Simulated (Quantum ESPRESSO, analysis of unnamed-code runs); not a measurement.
# AlP (F-43m):O_P (0), modes by finite differences (Quantum ESPRESSO), part 2 of 2

Aim: the highest vibrational modes at O_P in AlP (F-43m), charge 0, from forces under small displacements. Model: a cell of 32 host atoms with 1 P taken out and 1 O put in.

Quantum ESPRESSO 7.5; Quantum ESPRESSO plane-wave DFT, PBE, GBRV 1.5 PBE potentials; relaxation and finite-displacement force constants of a defect supercell.

So far: Set-up; Relaxation.

## 3. Displaced atoms

Level of this step: Quantum ESPRESSO plane-wave DFT, PBE, GBRV 1.5 PBE potentials; single point of a defect supercell with one atom displaced (Quantum ESPRESSO).

Forces at +u and −u give one row of force constants by a central difference; the threshold is tighter, since small differences of forces are read.

4 atoms, the light atom and those nearest to it (Al3, Al7, Al12 and O23) are moved by ±0.015 Å along x, y and z, one at a time: 24 runs. The first:

File pw.in:

```
&CONTROL
  calculation = 'scf'
  prefix = 'pwscf'
  outdir = './tmp'
  pseudo_dir = './pseudo'
  tprnfor = .true.
  disk_io = 'low'
/
&SYSTEM
  ibrav = 0
  nat = 32
  ntyp = 3
  ecutwfc = 45
  ecutrho = 360
  nbnd = 73
  occupations = 'smearing'
  smearing = 'fd'
  degauss = 0.00073499
  nspin = 2
  starting_magnetization(1) = 0.1667
  starting_magnetization(2) = 0.1
  starting_magnetization(3) = 0.0833
  tot_magnetization = 1
  nosym = .true.
/
&ELECTRONS
  conv_thr = 6d-10
  electron_maxstep = 100
  mixing_beta = 0.3
  startingpot = 'file'
  startingwfc = 'file'
/
ATOMIC_SPECIES
Al    26.9815 al_pbe_v1.uspp.F.UPF
P     30.9738 p_pbe_v1.5.uspp.F.UPF
O     15.9990 o_pbe_v1.2.uspp.F.UPF
CELL_PARAMETERS angstrom
  -5.5057480874    5.5057480874   -5.5057480874
   5.5057480874    5.5057480874    5.5057480874
   5.5057480874   -5.5057480874   -5.5057480874
ATOMIC_POSITIONS crystal
Al    -0.0042853145   -0.0026255211   -0.0042596426
Al     0.0027304667    0.2535043284    0.7564020788
Al     0.0363310476    0.5123162080    0.5016713149
[... 2 atom lines left out ...]
Al     0.2518100200    0.2157429572    0.5008854940
Al     0.2512210781    0.5105908973    0.2852834200
[... 4 atom lines left out ...]
Al     0.4665618365    0.7258039376    0.7155340786
[... 10 atom lines left out ...]
O      0.2514766106    0.5571850558    0.5003663870
[... 6 atom lines left out ...]
P      0.7658943027    0.2582904410    0.2590502927
[... 1 atom line left out ...]
P      0.7372656132    0.7438722644    0.7448358155
K_POINTS gamma
```

Started as:

```
$ OMP_NUM_THREADS=1 mpirun -n 4 pw.x -in pw.in > pw.out
```

What it wrote:

```text
[shortened: banners, details of potentials and solvers, and blank lines are left out]
[banner, memory and clock lines left out]
     gamma-point specific algorithms are used
     bravais-lattice index     =            0
     lattice parameter (alat)  =      18.0209  a.u.
     unit-cell volume          =    4505.1121 (a.u.)^3
     number of atoms/cell      =           32
     number of atomic types    =            3
     number of electrons       =       129.00 (up:  65.00, down:  64.00)
     number of Kohn-Sham states=           73
     kinetic-energy cutoff     =      45.0000  Ry
     charge density cutoff     =     360.0000  Ry
     scf convergence threshold =      6.0E-10
     mixing beta               =       0.3000
     number of iterations used =            8  plain     mixing
     Exchange-correlation= SLA  PW   PBE  PBE
                           (   1   4   3   4   0   0   0)
     crystal axes: (cart. coord. in units of alat)
[...]
total energy              =    -373.65350102 Ry
     estimated scf accuracy    <       0.00091398 Ry
     total magnetization       =     1.00 Bohr mag/cell
[...]
iteration # 10     ecut=    45.00 Ry     beta= 0.30
[...]
k = 0.0000 0.0000 0.0000 ( 11440 PWs)   bands (ev):
   -14.0857  -6.5854  -5.2921  -5.2893  -5.2699  -5.1787  -5.1697  -5.1638
[...]
k = 0.0000 0.0000 0.0000 ( 11440 PWs)   bands (ev):
   -14.0362  -6.5663  -5.2810  -5.2782  -5.2478  -5.1692  -5.1565  -5.1502
[...]
the spin up/dw Fermi energies are     5.7988    5.4482 ev
!    total energy              =    -373.65363949 Ry
     estimated scf accuracy    <          2.4E-10 Ry
[...]
total magnetization       =     1.00 Bohr mag/cell
     absolute magnetization    =     1.18 Bohr mag/cell
     convergence has been achieved in  10 iterations
     Forces acting on atoms (cartesian axes, Ry/au):
     atom    1 type  1   force =     0.00006667    0.00015309    0.00014604
[...]
Total force =     0.006329     Total SCF correction =     0.000028
```

Force on O23 when it is itself moved (eV/Å):

| move | Fx | Fy | Fz |
| --- | --- | --- | --- |
| −x | 0.1019 | -0.0326 | -0.0255 |
| +x | -0.0946 | 0.0126 | 0.0197 |
| −y | -0.0212 | 0.0900 | -0.0248 |
| +y | 0.0241 | -0.1056 | 0.0191 |
| −z | -0.0211 | -0.0320 | 0.0971 |
| +z | 0.0240 | 0.0120 | -0.0984 |

## 4. The modes

The force constants among the moved atoms are symmetrised, corrected on the diagonal by the sum over all atoms, weighted by the masses and diagonalised.

Frequencies (cm⁻¹): 201, 201, 217, 290, 300, 300, 308, 308, 334, 364, 409, 411.

The highest, neighbours within 1.3 cm⁻¹ together:

| mode (cm⁻¹) | modes | mostly on | share |
| --- | --- | --- | --- |
| 411 | 1 | O23 | 0.75 |
| 409 | 1 | O23 | 0.74 |
| 364 | 1 | 3 Al atoms | 1.00 |
| 334 | 1 | 3 Al atoms | 0.80 |
| 308 | 2 | 3 Al atoms | 1.00 |
| 300 | 2 | 3 Al atoms | 0.99 |
| 290 | 1 | 3 Al atoms | 1.00 |
| 217 | 1 | O23 | 0.80 |

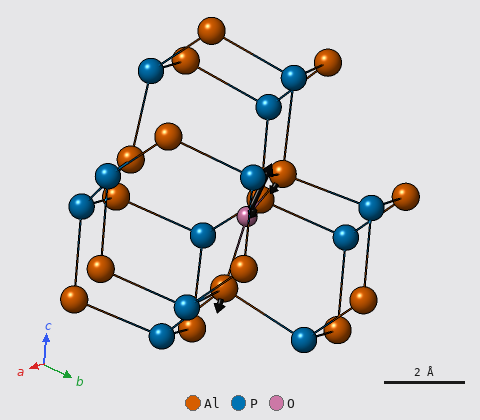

Displacements in the mode at 411 cm⁻¹; arrows are exaggerated.

With one mass changed (modes that lie mostly on that atom and can be followed):

| atom | new mass (u) | mode (cm⁻¹) | with the new mass (cm⁻¹) | old over new |
| --- | --- | --- | --- | --- |
| O23 | 17.999 | 411 | 394 | 1.044 |
| O23 | 17.999 | 409 | 392 | 1.043 |
| O23 | 17.999 | 217 | 207 | 1.049 |

## 5. Outcome

| Quantity | Value |
| --- | --- |
| atoms displaced | 4 |
| highest modes | 411, 409, 364, 334 cm⁻¹ |
| highest mode lies on | O23, share 0.75 |

**Reading.** The highest mode lies at 411 cm⁻¹, with a share of 0.75 on O23. In the relaxed cell the nearest neighbours of O23 are Al7 at 1.95 Å, Al12 at 1.95 Å and Al3 at 1.95 Å. A mass of 18.00 u on O23 moves the 411 cm⁻¹ mode to 394 cm⁻¹, a ratio of 1.044 against 1.061 for the atom alone on a fixed wall. The host's spectrum isn't part of this session; modes inside it are discrete here only because the other atoms are held. Limits: harmonic modes at zero temperature, one cell at the zone centre, and PBE's own bond lengths, which move frequencies by a few per cent; hydrogen in a bridge or a short hydrogen bond is strongly anharmonic, and modes on the outer displaced atoms depend on the cut.

[Logs are printed without paths, hosts, clocks, repeated set-up lines and the standing remarks that a program may print on its own settings, such as how far it seeks lower states.]

[Hosts, paths, dates, database ids (printed as entryN), source tags and the programs' standing remarks are cut or masked in the printed files.]
